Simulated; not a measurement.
# The energy per atom of CaBr2 (Pnnm)

Aim: the relaxed structure and energy per atom of CaBr2 (Pnnm), a reference for formation energies.

Program: an electronic-structure code. Level of theory: plane-wave PAW DFT, r2SCAN; relaxation of a reference phase for chemical potentials; PAW set soft_1. Results are calculated unless marked as measured.

## (1) The structure

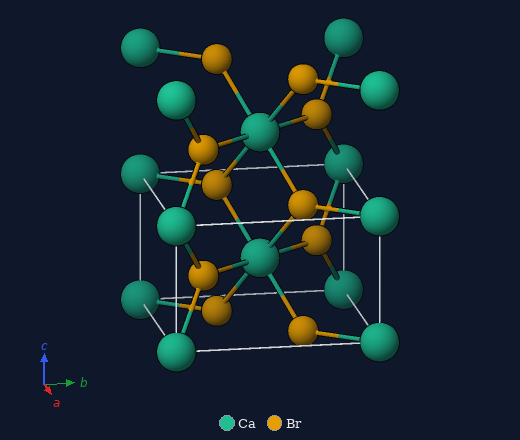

The cell as given, slightly off an axis (calcium teal, bromine orange). 1×1×2 cells are drawn. Some periodic images of atoms are drawn too.

## (2) Reference phase

Cell and atoms are relaxed together, until forces and stress fall under their thresholds.

Contents of r2scan/input.yaml:

```yaml
crystal:
  lattice:
    - [6.6549723, 0.0, 0.0]
    - [0.0, 6.9055278, 0.0]
    - [0.0, 0.0, 4.365772]
  atoms:
    - { symbol: Ca, position: [0.0, 0.0, 0.0] }
    - { symbol: Ca, position: [0.5, 0.5, 0.5] }
    - { symbol: Br, position: [0.27544956, 0.32747226, 0.0] }
    - { symbol: Br, position: [0.72455044, 0.67252774, 0.0] }
    - { symbol: Br, position: [0.77544956, 0.17252774, 0.5] }
    - { symbol: Br, position: [0.22455044, 0.82747226, 0.5] }
basis:
  ecutwfc: 500
  xc_grid: 2
hamiltonian:
  xc: r2scan
  pseudopotentials: { kind: paw, paw: { folder: soft_1 } }
kpoints:
  mp_grid: { grid: [4, 4, 6] }
scf:
  occupations: { method: fermi_dirac, width: 0.01 }
  max_iter: 150
output:
  forces: true
  stress: true
relax:
  f_tol: 0.01
  max_steps: 60
  cell: {}
checkpoint:
  write: "../r2scan.run"
  compress: false
  write_wavefunctions: false
  write_every: 100000
```

Run with:

```sh
> dft run input.yaml --threads 4 --pin off --max-ram 6594MiB --backend cpu --events-out ev --progress --plain --runs-dir out
```

Numbers of over 12 decimals in the logs are rounded to 6 here.

What it wrote:

```text
[... repeated set-up lines and file paths are left out, and long positions are rounded to six places ...]
Engine: dft, aarch64-unknown-linux-gnu
Pseudopotentials: kind: paw
Pseudopotential: Ca, paw, valence charge 10, recommended cutoff 500 eV (meta_gga), soft_1/Ca.paw
Pseudopotential: Br, paw, valence charge 7, recommended cutoff 500 eV (meta_gga), soft_1/Br.paw
Functional definition: r2SCAN
  parameter k0 = 0.174
  parameter k1 = 0.065
  parameter a1 = 4.9479
  exchange = r2scan_x(k0 = k0, k1 = k1, a1 = a1)
  correlation = r2scan_c
Crystal: 6 atoms, lattice volume = 200.634 Å³
Basis set: ecut = 500 eV, 5087 PW (Γ), exchange–correlation on 100×108×64 points (8 copies of the dense FFT grid, shifted against one another)
Bands: 30, of which v1, the nominal top of the filled ones, is band 24 counted from 1 (23 counted from 0)
Symmetry: 8 space group operations
Space group: Pnnm (ITA 58), of the structure as read, at distance tolerance 5.9e-5 Å
k-points: 36 of 96
Non-local potential: Ca, projectors of the file, l = 0: 3, l = 1: 2, l = 2: 2
Non-local potential: Br, projectors of the file, l = 0: 2, l = 1: 2, l = 2: 2
PAW form: soft (Blöchl's): semilocal exchange-correlation on the pseudo side does not see the compensation charge
PAW frozen core: Ca, regenerated for the run's functional (the file was generated under x = pbe(κ = 0.804, μ = 0.219515), c = pbe(β = 0.066725))
PAW frozen core: Br, regenerated for the run's functional (the file was generated under x = pbe(κ = 0.804, μ = 0.219515), c = pbe(β = 0.066725))
PAW one-centre angular grid: Ca, 302 points (default); XC on 160 Gauss nodes
PAW one-centre angular grid: Br, 302 points (default); XC on 160 Gauss nodes
Initial density: superposition of atomic densities (chi_scale 0.1, normalization cell, long waves kept (reshape's long-wave potential 0.00 eV rms))
Initial wavefunctions: pseudopotential atomic-orbital guess
Functional: x = r2scan, c = r2scan; τ floored in thin density (d = 2e-4 eV/Å³)
SCF iter   1: F=—  HF=-14830.997272 eV  |F-HF|=—  |Δ(HF+E_count)|=         —  Δρ=4.11e-2  dr2=6.36e0  dr2_τ=1.24e-1  ethr=3.10e-3  ⟨swp⟩=10.4  Hψ=6312  notcnv=0
preconditioner: auto → Resta (q_TF=auto, 2.150 Å⁻¹)  ε∞=4.5  [insulator: Δε(μ)=2.813 eV  Ē_g=7.969 eV  σ=0.010 eV  W_gap=1.00  n_scr=38 (ndim 8)  ℏωp=14.8 eV  f_vac=0.016  D(μ)=0.00/eV (n_scr^D=0)  ε∞_Penn≈4.5]
SCF iter   2: F=—  HF=-14829.004806 eV  |F-HF|=—  |Δ(HF+E_count)|=    1.99e0  Δρ=1.57e-2  dr2=1.04e0  dr2_τ=7.14e-2  ethr=3.10e-3  ⟨swp⟩=3.3  Hψ=2568  notcnv=0  defer=57
SCF iter   3: F=—  HF=-14828.667824 eV  |F-HF|=—  |Δ(HF+E_count)|=   3.37e-1  Δρ=5.49e-3  dr2=1.16e-1  dr2_τ=2.79e-3  ethr=2.18e-3  ⟨swp⟩=4.2  Hψ=2412  notcnv=0  defer=59
SCF iter   4: F=—  HF=-14828.652521 eV  |F-HF|=—  |Δ(HF+E_count)|=   1.53e-2  Δρ=1.24e-3  dr2=4.40e-3  dr2_τ=3.97e-4  ethr=2.42e-4  ⟨swp⟩=5.4  Hψ=2504  notcnv=0  defer=61
SCF iter   5: F=—  HF=-14828.653612 eV  |F-HF|=—  |Δ(HF+E_count)|=   1.09e-3  Δρ=2.96e-4  dr2=2.47e-4  dr2_τ=2.01e-5  ethr=9.17e-6  ⟨swp⟩=3.6  Hψ=2386  notcnv=0  defer=63
SCF iter   6: F=—  HF=-14828.653837 eV  |F-HF|=—  |Δ(HF+E_count)|=   2.25e-4  Δρ=7.80e-5  dr2=2.50e-5  dr2_τ=1.28e-6  ethr=5.15e-7  ⟨swp⟩=2.1  Hψ=1528  notcnv=0  defer=27
automatic band count: iteration 6 solves 29 bands in place of 30: the levels show a gap, and the empty bands left out lie too high to hold charge; the band table lists the bands solved (type scf.n_extra_bands for more)
SCF iter   7: F=—  HF=-14828.653844 eV  |F-HF|=—  |Δ(HF+E_count)|=   6.65e-6  Δρ=1.83e-5  dr2=1.41e-6  dr2_τ=4.32e-8  ethr=5.20e-8  ⟨swp⟩=2.9  Hψ=1933  notcnv=0  defer=27
SCF iter   8: F=-14828.653845 eV  HF=-14828.653845 eV  |F-HF|=3.11e-8  |Δ(HF+E_count)|=   9.28e-7  Δρ=3.54e-6  dr2=3.49e-8  dr2_τ=2.99e-9  ethr=2.08e-10  ⟨swp⟩=4.0  Hψ=4441  notcnv=0
SCF 1 converged in 8 iterations: F = -14828.653845 eV  dr2 = 3.49e-8
  greatest PAW one-centre occupation: 0.995 electrons in one spin orbital (limit 2), on the Ca atom at site 1 (counted from 0), in its partial waves of l = 0
relax step   1: F+E_penalty+E_count = -14828.65384510 eV  Δ(F+E_penalty+E_count) = +0.000e0 eV  max|allowed force component| = 1.227e-2 eV/Å  Δτ_max = 0.0000 Å  P = -0.093 GPa  Ω = 200.634 Å³  (8 SCF iters, dr2 threshold 1.00e-7 eV, accepted)
[... the SCF cycles and remarks between the steps are left out from here to the last step ...]
relax step   2: F+E_penalty+E_count = -14828.65527123 eV  Δ(F+E_penalty+E_count) = -1.426e-3 eV  max|allowed force component| = 1.217e-2 eV/Å  Δτ_max = 0.0177 Å  P = -0.014 GPa  Ω = 199.824 Å³  energy of the carried Pulay correction = +8.664e-5 eV  (5 SCF iters, dr2 threshold 6.93e-8 eV, accepted)
relax step   3: F+E_penalty+E_count = -14828.65729404 eV  Δ(F+E_penalty+E_count) = -2.023e-3 eV  max|allowed force component| = 1.036e-2 eV/Å  Δτ_max = 0.1255 Å  P = -0.003 GPa  Ω = 197.379 Å³  energy of the carried Pulay correction = +3.503e-4 eV  (8 SCF iters, dr2 threshold 9.26e-9 eV, accepted)
relax step   4: F+E_penalty+E_count = -14828.65836991 eV  Δ(F+E_penalty+E_count) = -1.076e-3 eV  max|allowed force component| = 5.173e-3 eV/Å  Δτ_max = 0.0371 Å  P = +0.026 GPa  Ω = 197.890 Å³  energy of the carried Pulay correction = +2.949e-4 eV  (6 SCF iters, dr2 threshold 1.18e-8 eV, accepted)
relax step   5: F+E_penalty+E_count = -14828.65845606 eV  Δ(F+E_penalty+E_count) = -8.615e-5 eV  max|allowed force component| = 7.691e-4 eV/Å  Δτ_max = 0.0028 Å  P = -0.004 GPa  Ω = 198.131 Å³  energy of the carried Pulay correction = +2.688e-4 eV  (5 SCF iters, dr2 threshold 9.90e-9 eV, accepted)
Initial wavefunctions: pseudopotential atomic-orbital guess (no wavefunctions were taken with the density)
iter 1 solved again at ethr=3.10e-7 eV; its pass at ethr=3.10e-3 eV (dr2=1.49e-4 eV) is discarded
SCF iter   1: F=—  HF=-14828.658188 eV  |F-HF|=—  |Δ(HF+E_count)|=         —  Δρ=1.52e-5  dr2=3.81e-8  dr2_τ=1.51e-7  ethr=3.10e-7  ⟨swp⟩=3.2  Hψ=9430  notcnv=0
eigensolver tolerance schedule: the retry pair's looser diagonalisation over-reported the residual by 3899.53 of it (diagonalisation noise at 0.64 of the residual, at the tolerance the schedule requests for it); [...]
SCF iter   2: F=—  HF=-14828.658188 eV  |F-HF|=—  |Δ(HF+E_count)|=   2.04e-7  Δρ=8.07e-6  dr2=1.15e-8  dr2_τ=2.35e-8  ethr=7.94e-11  ⟨swp⟩=3.3  Hψ=2251  notcnv=0
SCF iter   3: F=—  HF=-14828.658188 eV  |F-HF|=—  |Δ(HF+E_count)|=   6.11e-8  Δρ=6.06e-7  dr2=6.68e-10  dr2_τ=2.70e-10  ethr=2.39e-11  ⟨swp⟩=2.0  Hψ=1944  notcnv=0
SCF iter   4: F=—  HF=-14828.658188 eV  |F-HF|=—  |Δ(HF+E_count)|=  2.47e-10  Δρ=2.61e-7  dr2=1.18e-10  dr2_τ=2.09e-11  ethr=1.39e-12  ⟨swp⟩=2.1  Hψ=1549  notcnv=0
SCF iter   5: F=-14828.658188 eV  HF=-14828.658188 eV  |F-HF|=3.64e-12  |Δ(HF+E_count)|=  8.73e-11  Δρ=8.84e-8  dr2=1.12e-11  dr2_τ=3.82e-12  ethr=1.00e-12  ⟨swp⟩=4.0  Hψ=3744  notcnv=0
SCF 6 converged in 5 iterations: F = -14828.658188 eV  dr2 = 1.12e-11
relax step   6: F+E_penalty+E_count = -14828.65818769 eV  Δ(F+E_penalty+E_count) = +2.684e-4 eV  max|allowed force component| = 7.681e-4 eV/Å  Δτ_max = 0.0000 Å  P = -0.004 GPa  Ω = 198.131 Å³  stress off target by 8.79e-3 GPa  SCF on the basis re-selected at this cell (its energy is not comparable with the rows above)  (5 SCF iters)
basis re-selected at this cell: Δ(F+E_penalty+E_count) = +2.684e-4 eV, ΔP = -0.000 GPa vs the last step (what re-selecting the basis moved, of the pressure what is left beyond the Pulay correction that the steps carried, after the strain that the cell walked [...]
SCF converged after 5 iterations
Free energy (F): -14828.658188 eV
Harris-Foulkes:  -14828.658188 eV  (|F-HF|=3.64e-12)
Internal energy: -14828.658188 eV  (E = F + TS)
E sigma→0 (E₀):  -14828.658188 eV
Fermi energy:    4.277909 eV
--- Per-component energies (eV) ---
  E_band       = -464.501307
  E_kinetic    = 1037.379343
  E_local      = -2680.029982  (includes V_loc(G=0)·N_el)
  E_nonlocal   = 383.619240
  E_hartree    = 874.171029
  E_xc         = -992.218672
  E_vxc        = -840.877809  (∫ρ·V_xc dr)
  E_paw        = -11088.361937  (= ΣΔE_a)
  E_vpaw       = -157.806627  (= ΣTr[D̂ρ^β])
  E_aug_tail   = -0.000012  (compensation charges beyond the density's cutoff)
  E_vtau       = 44.872444  (kinetic-family band-sum trace: ∫τ·v_τ [+ j·A + Jᵃ·Aᵃ] dr)
  E_ewald      = -2362.143094
  E_core_change = -1.074104  (= ΣΔE_core)
  E_smearing   = -0.000000  (= −TS)
  E_closure    = -0.000000  (closes the sum)
  Σ components = -14828.658188   (vs F -14828.658188, Δ=0.00e0)
--- Forces (eV/Å), atoms counted from 1 ---
  atom   1  Ca     0.00000000     0.00000000     0.00000000
  atom   2  Ca     0.00000000     0.00000000     0.00000000
  atom   3  Br     0.00076809     0.00046239     0.00000000
  atom   4  Br    -0.00076809    -0.00046239    -0.00000000
  atom   5  Br     0.00076809    -0.00046239     0.00000000
  atom   6  Br    -0.00076809     0.00046239    -0.00000000
  max |Σ_I F_I| component: 4.34e-19 eV/Å
--- Stress (GPa, compression-positive) ---
       -0.003265      -0.000000       0.000000
       -0.000000      -0.008791       0.000000
        0.000000       0.000000      -0.000814
  P = ⅓ Tr σ = -0.0043 GPa (-0.043 kbar)
--- Relaxed structure (5 steps of the walk, 5 accepted, 1 SCFs on fresh bases) ---
  F+E_penalty+E_count = -14828.65818769 eV   max|allowed force component| = 7.681e-4 eV/Å   (the final SCF, on the basis selected at the relaxed cell)
  cell:  # Å, volume = 198.1313 Å³
    - [6.587053, 0.0, 0.0]
    - [0.0, 6.935370, 0.0]
    - [0.0, 0.0, 4.337029]
  atoms:
    - { symbol: Ca, position: [0.0, -3.7681192362518775e-19, 0.0] }
    - { symbol: Ca, position: [0.500000, 0.5, 0.5] }
    - { symbol: Br, position: [0.263892, 0.337478, 0.0] }
    - { symbol: Br, position: [0.736108, 0.662522, 0.0] }
    - { symbol: Br, position: [0.763892, 0.162522, 0.5] }
    - { symbol: Br, position: [0.236108, 0.837478, 0.5] }
```

Wall time 32 s (4 threads of Arm Neoverse V1, shared host); peak memory 0.72 GiB; 2.1 min of CPU time.

Step by step:

```csv
step,energy less that of the first step (eV),largest force component (eV/Å),pressure (GPa),volume (Å³)
1,0.0000,0.0123,-0.09,200.63
2,-0.0014,0.0122,-0.01,199.82
3,-0.0034,0.0104,0.00,197.38
4,-0.0045,0.0052,0.03,197.89
5,-0.0046,0.0008,0.00,198.13
6*,-0.0043,0.0008,0.00,198.13
```

Relaxation steps marked * repeat the geometry before them on a plane-wave basis chosen anew for their cell, so energy and pressure can jump there.

Forces are held to the 8 operations that the run works with; a distortion that breaks them can't arise in this run.

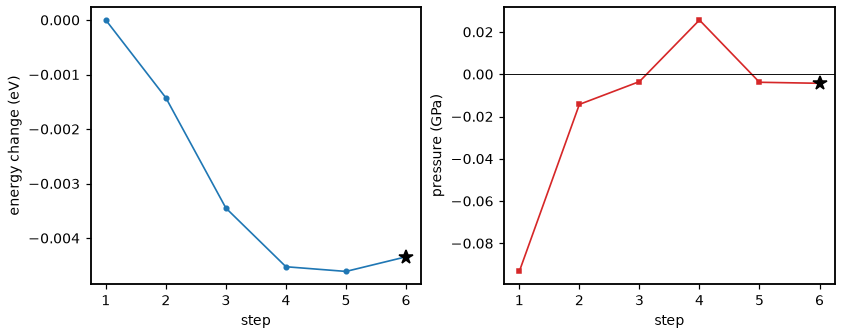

Energy and pressure along the relaxation. Stars mark steps on a basis chosen anew.

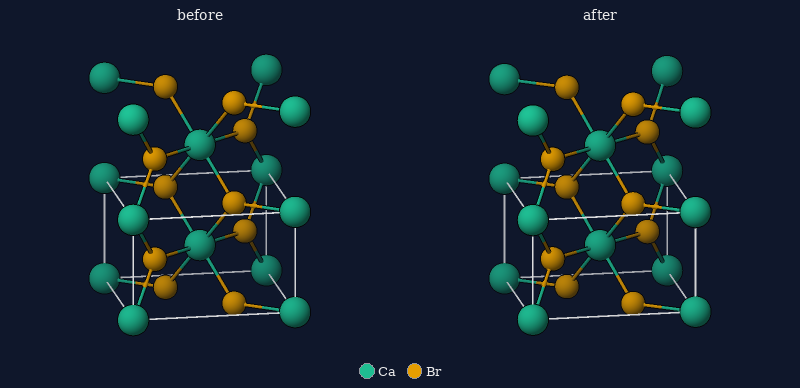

Before and after, at one scale.

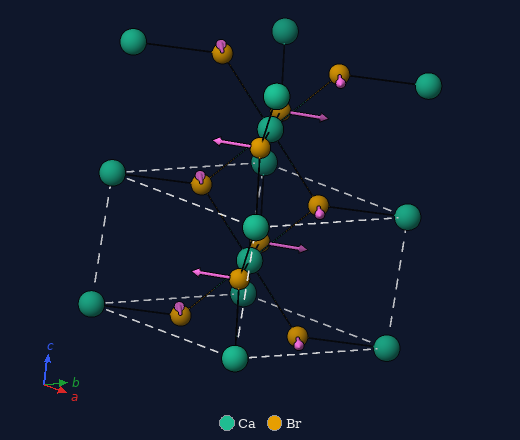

Displacements in the relaxation, exaggerated, measured against the changing cell; the longest in the cell stands for 0.10 Å. 1×1×2 cells are drawn. Some periodic images of atoms are drawn too.

```csv
"conventional cell, symmetrised",before,after,change
a (Å),6.655,6.587,-1.0 %
b (Å),6.906,6.935,+0.4 %
c (Å),4.366,4.337,-0.7 %
volume (Å³/atom),33.44,33.02,-1.2 %
```

The atoms that moved most (Å, as changes of fractional coordinates times the final cell):

```csv
atom,dx,dy,dz,length
Br5,-0.076,-0.069,0.000,0.103
Br3,-0.076,0.069,0.000,0.103
Br6,0.076,0.069,0.000,0.103
Br4,0.076,-0.069,0.000,0.103
```

The relaxed structure:

```xyz
6
Lattice="6.5871 0.0000 0.0000 0.0000 6.9354 0.0000 0.0000 0.0000 4.3370" Properties=species:S:1:pos:R:3 pbc="T T T"
Ca    0.0000    0.0000    0.0000
Ca    3.2935    3.4677    2.1685
Br    1.7383    2.3405    0.0000
Br    4.8488    4.5948    0.0000
Br    5.0318    1.1272    2.1685
Br    1.5553    5.8082    2.1685
```

This step gave:

```yaml
energy_per_atom_on_the_program_s_zero: -2471.4430 eV
```

The relaxation ends with a largest force component of 7.7e-4 eV/Å and a pressure of 0.00 GPa.

## (3) What came out

```
formation energy from Ca (fcc) and Br (solid Br2 (Cmce)) : -2.306 eV/atom
volume per atom, start and end                           : 33.44 and 33.02 Å³
cell vectors at the end, lengths                         : 6.587, 6.935, 4.337 Å
```

**Reading.** The cell shrank by 1.2 % in volume. First to last step the energy falls by 0.004 eV, across changes of basis; the largest move, 0.10 Å, is that of Br5 and 3 other atoms alike. The energy per atom is on the program's own zero and has a meaning only in differences between runs alike.

[Logs are printed without paths, hosts, clocks, repeated set-up lines and the standing remarks that a program may print on its own settings, such as how far it seeks lower states.]

[Elemental Th, Pa, Ac and Ra were run at their measured lattice, without relaxation.]

[Hosts, paths, dates, database ids (printed as entryN), source tags and the programs' standing remarks are cut or masked in the printed files.]
